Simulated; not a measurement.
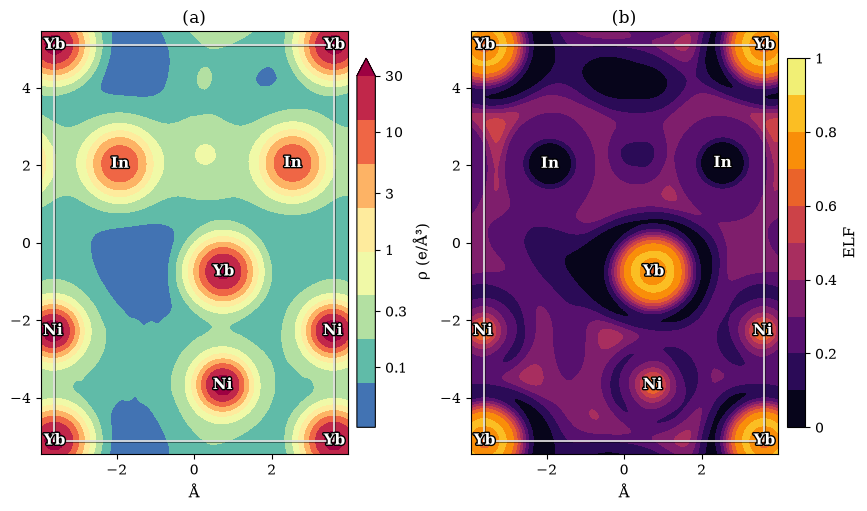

The picture shows: YbIn₂Ni (amorphous cell). (a) valence charge density (pseudo); (b) ELF on the (101) plane of the calculation cell.

Not relaxed (largest force 0.6 eV/Å); computed without spin polarisation; no Hubbard U on the f states and no spin–orbit coupling.

Method: DFT PBE, scalar-relativistic, plane waves, PAW.

Read the bonding off the picture.

- The plane passes through In, Ni and Yb nuclei.
- Yb–In (3.23 Å): ρ at the midpoint is about 0.14 e/Å³; the ELF is about 0.25 at the midpoint and 0.10 at its lowest between the atoms; no shared electron pair shows on this line.
- Between the atoms the lowest density in this plane is 0.03 e/Å³.
- The features right at Ni and Yb lie inside the PAW spheres, where the map follows smoothed inner orbitals and isn't to be read closely.

Timing: the PBE single point behind this (16 atoms in its input) needed 28 s of wall time on 8 threads of Arm Neoverse V2, with a peak memory of 2.9 GiB. The host was shared with other jobs. The program was a development build.
